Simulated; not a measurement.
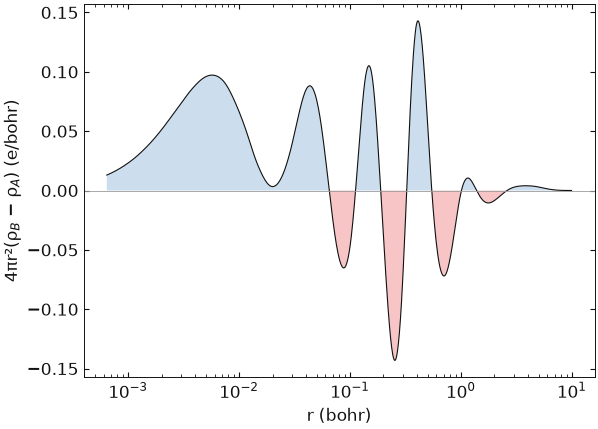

Atomic platinum (Pt) in [Xe] 4f14 5d9 6s1 (high spin) was computed by two methods: AM05; B86b + PBE correlation. Both runs are scalar-relativistic, spin-polarised and spherical. Computed with the in-house radial solver.

The plot shows the radial density of run B less that of run A; on the logarithmic r axis, areas aren't charges.

A is AM05 and B is B86b + PBE correlation.

How do the two densities differ?

B holds 0.041 electrons more than A where the difference is positive (most at r = 0.41 bohr) and as many fewer where it is negative (most at r = 0.25 bohr), out of 78 electrons.

Two timed runs behind this took 0.32 s of wall time each, on one thread (processor not recorded).
